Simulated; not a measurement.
# The hydrogen interstitial H_i (bond centre, by F) in NaF (Fm-3m) at charge +1, part 2 of 2

Aim: the structure, spin and electronic states of H_i (bond centre, by F) in NaF (Fm-3m) with charge +1. The model is a cell of 54 host atoms with 1 H put in.

Plane-wave PAW DFT, PBEsol; relaxation and single points of a defect supercell at fixed charge in a uniform background.

So far. Step 2 (Geometry, PBEsol): Among the atoms that came to bonding distance: F12–H55 1.15 Å (from 2.59).

## 3. Levels and charges at this geometry

Level of this step: plane-wave PAW DFT, PBEsol; single point of a charged defect supercell on the structure relaxed with PBEsol; PAW set soft_1.

This run also reports how far each state near the gap is spread.

The input, qp1.point/input.yaml:

```yaml
crystal:
  checkpoint: "../qp1.relax_smeared.run"
  host: checkpoint
total_charge: 1
basis:
  ecutwfc: 420
  xc_grid: 2
hamiltonian:
  xc: pbesol
  pseudopotentials: { kind: paw, paw: { folder: soft_1 }, xc_functional: pbe }
kpoints:
  mp_grid: { grid: [1, 1, 1] }
scf:
  occupations: { method: fermi_dirac, width: 0.01 }
  max_iter: 80
output:
  forces: true
  eigenvalues: true
  charged_corrections:
    epsilon: 1.89
    static_epsilon: 5.29
    defect_position: [0.416667, 0.583333, 0.583333]
  eigenstates: { localisation: true }
  populations: true
  band_densities: [{ bands: [v1, v1] }, { bands: [c1, c1] }]
  write_density: true
  write_potential: true
  volumetric_format: npy
checkpoint:
  read: "../qp1.relax_smeared.run"
  write: "../qp1.point.run"
  compress: false
  write_wavefunctions: false
  write_every: 100000
```

Run with:

```bash
dft run input.yaml --threads 4 --pin off --max-ram 7536MiB --backend cpu --events-out ev --progress --plain --runs-dir out
```

Numbers of over 12 decimals in the logs are rounded to 6 here.

Output:

```text
[...]
crystal.checkpoint: the structure is that of <dir>, a `relax` run, at its step 14: its result, under pbesol at a charge of 1 e; 55 atoms read, 0 with a starting moment; crystal.structure_sha256 for this input is
[...]
Crystal: 55 atoms, lattice volume = 669.009 Å³
Basis set: ecut = 420 eV, 13107 PW (Γ), exchange–correlation on 144×144×144 points (8 copies of the dense FFT grid, shifted against one another)
Bands: 271, of which v1, the nominal top of the filled ones, is band 216 counted from 1 (215 counted from 0)
Symmetry: 1 space group operations
[...]
k-points: 1
[...]
Stability of the state it starts from, as read at its close in the unpolarized treatment: not read negative (Ritz values of 1 − χ₀K, real part plus size of imaginary part, from 1.1 to 1.4, by its mixing steps under no symmetry)
[...]
SCF iter   1: F=—  HF=-61550.059740 eV  |F-HF|=—  |Δ(HF+E_count)|=         —  Δρ=4.77e-6  dr2=8.33e-8  ethr=6.10e-11  ⟨swp⟩=4.0  Hψ=651  notcnv=0
[...]
SCF iter   2: F=-61550.059740 eV  HF=-61550.059740 eV  |F-HF|=1.77e-9  |Δ(HF+E_count)|=   2.14e-8  Δρ=1.10e-6  dr2=5.25e-9  ethr=1.93e-11  ⟨swp⟩=8.0  Hψ=1470  notcnv=0
SCF 1 converged in 2 iterations: F = -61550.059740 eV  dr2 = 5.25e-9
[...]
SCF converged after 2 iterations
Free energy (F): -61550.059740 eV
[...]
Internal energy: -61550.059740 eV  (E = F + TS)
E sigma→0 (E₀):  -61550.059740 eV
Fermi energy:    3.997186 eV
[...]
--- Forces (eV/Å), atoms counted from 1 ---
  atom   1  Na    -0.00011413    -0.00014271     0.00005533
  atom   2  F      0.00007018     0.00017745    -0.00009543
  [... 9 atoms left out ...]
  atom  12  F      0.00130966     0.00050201    -0.00154370
  [... 3 atoms left out ...]
  atom  16  F      0.00005745    -0.00005539     0.00003366
  [... 11 atoms left out ...]
  atom  28  F     -0.00009234     0.00074098    -0.00007036
  [... 1 atom left out ...]
  atom  30  F     -0.00007808    -0.00026663    -0.00005501
  [... 2 atoms left out ...]
  atom  33  Na     0.00033615     0.00074447    -0.00016182
  atom  34  F     -0.00016069    -0.00014559    -0.00013552
  atom  35  Na     0.00200584    -0.00040725     0.00228557
  [... 11 atoms left out ...]
  atom  47  Na     0.00019577    -0.00056296    -0.00021677
  [... 3 atoms left out ...]
  atom  51  Na    -0.00038807     0.00003110     0.00002945
  [... 3 atoms left out ...]
  atom  55  H      0.00072113     0.00122245    -0.00089102
  max |Σ_I F_I| component: 6.04e-6 eV/Å
--- Charged-cell corrections in eV (Makov–Payne, q = +1.000 e, ε = 1.890 of the electrons, 5.290 with the ions) ---
[...]
E_corr1          = +1.258024  (monopole, q²α_M/2εL)
  F Makov-Payne    = n/a  (the rows are of the electrons' constant alone; dft place-levels tells what screens the charge)
[...]
--- Band table (eV) ---
[...]
--- Löwdin populations: 55 sites ---
  site symbol       q [e]
     0     Na      8.2092
     1      F      7.7381
  [... 9 atoms left out ...]
    11      F      7.5547
  [... 3 atoms left out ...]
    15      F      7.7385
  [... 11 atoms left out ...]
    27      F      7.5546
  [... 1 atom left out ...]
    29      F      7.7385
  [... 2 atoms left out ...]
    32     Na      8.2082
    33      F      7.7397
    34     Na      8.2005
  [... 11 atoms left out ...]
    46     Na      8.2082
  [... 3 atoms left out ...]
    50     Na      8.2028
  [... 3 atoms left out ...]
    54      H      0.5937
  spilling = 0.002831 (of n_electrons = 432.000000)
--- Band densities, each state counted as filled ---
  window                                       electrons  max residual (eV)  cut levels
  bands: [v1, v1]                               2.000000            4.7e-10           1
  bands: [c1, c1]                               2.000000             3.6e-5           0
```

Run time: 3.6 s. Hardware: 4 threads of Arm Neoverse V2, shared host; peak memory 0.85 GiB; 13 s of CPU time.

From eigenstates.tsv, first k-point; energies on the run's zero. The participation number counts the atoms that a state is spread over, of 55; bands count from 0.

```tsv
spin	band	energy (eV)	occupation	participation	largest share on	share
both	210	0.812	2.00	11.1	F4	0.18
both	211	0.814	2.00	13.2	F20	0.09
both	212	0.841	2.00	9.2	F20	0.15
both	213	0.949	2.00	23.1	F38	0.07
both	214	0.960	2.00	24.1	F4	0.05
both	215	0.960	2.00	21.1	F20	0.08
both	216	7.026	0.00	52.3	F12	0.03
both	217	9.555	0.00	34.0	F12	0.07
both	218	9.612	0.00	25.6	F28	0.08
both	219	10.012	0.00	39.9	F30	0.04
both	220	10.014	0.00	39.4	Na35	0.05
```

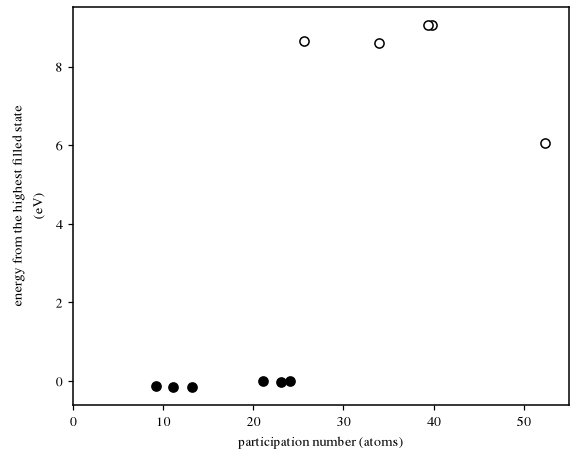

States next to the filling edge at the first k-point: energy against spread. Filled marks are occupied, open marks empty.

Under PBEsol at the zone centre alone, the highest filled state is spread over 21 of 55 atoms, and the lowest empty one, 6.07 eV above it, is spread over 52 of 55 atoms.

Valence electrons by atom (Löwdin), nearest atoms first, with the excess over far atoms of the same element, which can also hold differences between inequivalent host sites (the log counts sites from 0):

```tsv
atom	distance from the centre (Å)	electrons	excess
F28	0.88	7.555	-0.184
H55	1.12	0.594	-
Na35	1.47	8.200	-0.008
F12	2.10	7.555	-0.184
F30	2.56	7.738	0.000
F16	2.57	7.738	0.000
Na47	2.63	8.208	-0.001
Na33	2.64	8.208	-0.001
```

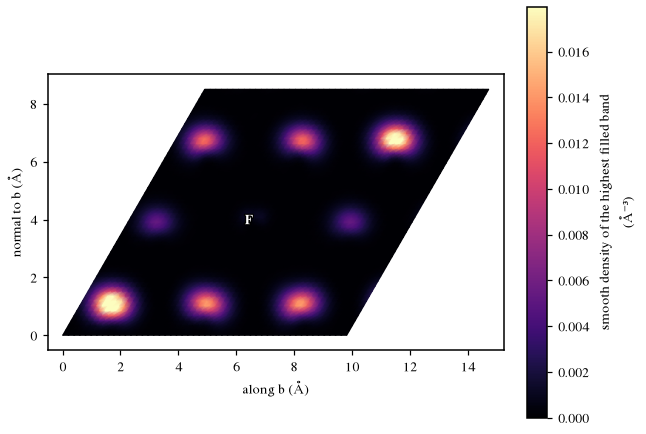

Smooth density of the highest filled band in the bc plane at fractional x = 0.417, through the centre, with atoms of F within 0.45 Å of it.

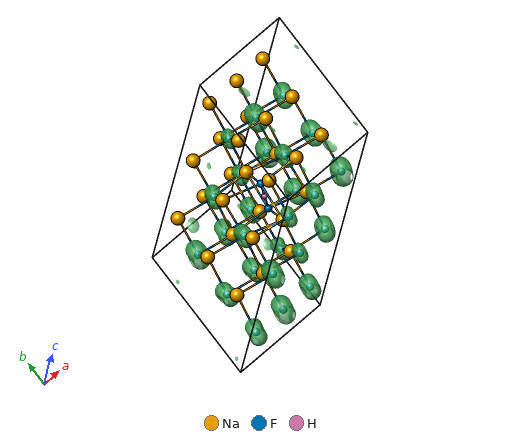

Surface of smooth density of the highest filled band = 0.014 Å⁻³, which holds about 70 % of the integral of its size.

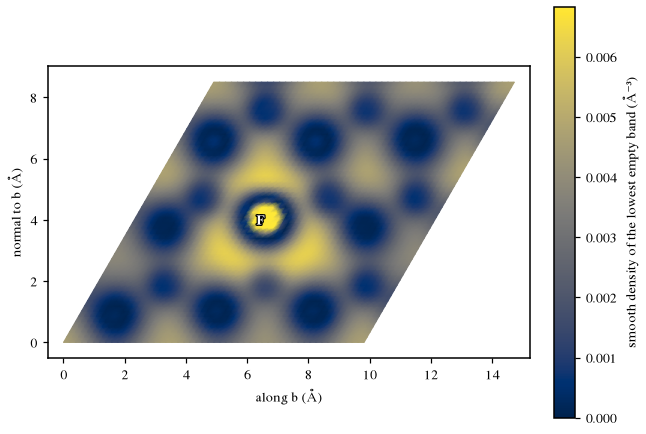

Smooth density of the lowest empty band in the bc plane at fractional x = 0.417, through the centre, with atoms of F within 0.45 Å of it.

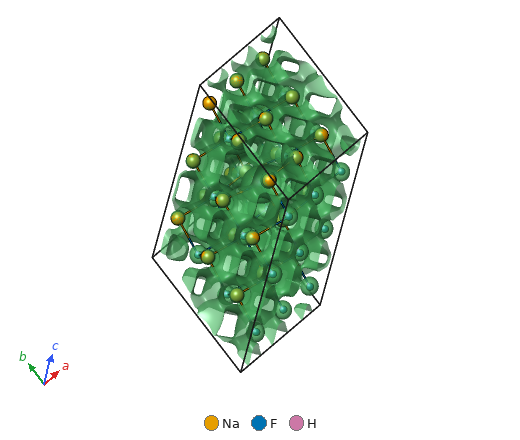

Surface of smooth density of the lowest empty band = 0.003 Å⁻³, which holds about 70 % of the integral of its size.

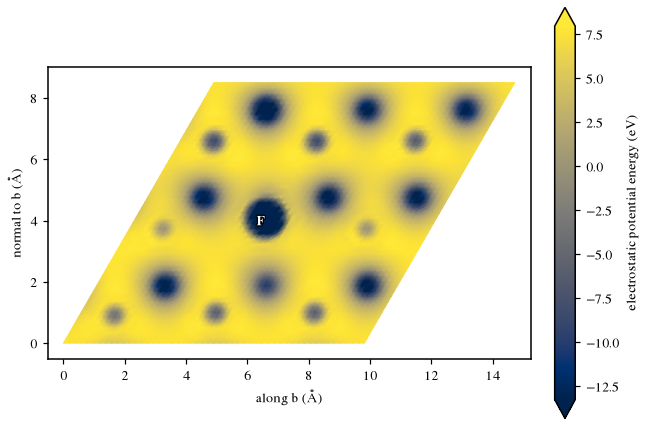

Electrostatic potential energy in the bc plane at fractional x = 0.417, through the centre, with atoms of F within 0.45 Å of it. With pseudopotentials it is smooth inside the atoms' cores, unlike the true potential.

From the caveats of place-levels on the PBEsol run of this state at the zone centre alone, each cut to its opening words:

- charge +1: it parts from the run at its places by a charge that spreads by about 3.5 Å along one vector (1.4 Å or more is wide), by its potential at epsilon 1.89, taken [...]
- charge +1: its only k-point is the zone centre, where a defect's energies can be off by tenths of an eV or more
- charge +1: its alignment with the host at atomic sites is doubtful: the cell is too small to show whether the defect's potential has decayed: take a larger one
- charge +1: the far atoms show a dipole or second moment of the defect's charge, for which the correction takes or leaves out 0.181 eV: further moments aren't read, and [...]

## 4. Results

| Property | Result |
| --- | --- |
| charge | +1 |
| total moment | none, the run has no spin polarisation |
| energy gained in the first finished relaxation of this state as set up | 5.37 eV, from the start as set up |
| largest displacement from the places given at the start | 1.13 Å |
| neighbours of H55 | F 1.15, F 1.15, Na 2.04, Na 2.04, F 2.83, F 2.83, F 2.83, F 2.83, Na 2.86, Na 2.86, Na 2.86, Na 2.86 Å |
| highest filled state at the first k-point | spread over 21 of 55 atoms |
| lowest empty state at the first k-point | 6.07 eV above it, spread over 52 of 55 atoms |

**Reading.** At charge +1 the cell relaxes by 5.37 eV from its start (a figure that depends in part on that start) in its first finished relaxation; after the last one (PBEsol) atoms stand up to 1.13 Å from the places given at the start; at the first k-point the highest filled state is spread over 21 of 55 atoms and the lowest empty one lies 6.07 eV above it. place-levels (PBEsol) holds charge +1 at 0 μB. The energy fell by 5.367 eV from the randomly displaced start; against the sites as typed, H55 ends farthest off, by 1.13 Å, once the mean shift is taken out. H55 ends 1.12 Å from where it was put, so the defect's name tells the start alone. Against a neutral run at the same places, place-levels reads the difference in charge as wide (3.50 Å where it is widest against the cell, wide from 1.39 Å); the carrier so read can be that of either run. Keep in mind: sampling at the zone centre alone can move energies of charged and open-shell states by tenths of an eV or more in cells of this size; PBEsol makes the gap too small and tends to spread out bound carriers.

[Logs are printed without paths, hosts, clocks, repeated set-up lines and the standing remarks that a program may print on its own settings, such as how far it seeks lower states.]

[Hosts, paths, dates, database ids (printed as entryN), source tags and the programs' standing remarks are cut or masked in the printed files.]

[A defect's name tells the site on which it was built; relaxed atoms can leave that site.]

[For some hosts the program warned that the k-mesh of the response run may be too coarse for force constants and the static dielectric constant; such warnings are not shown here.]
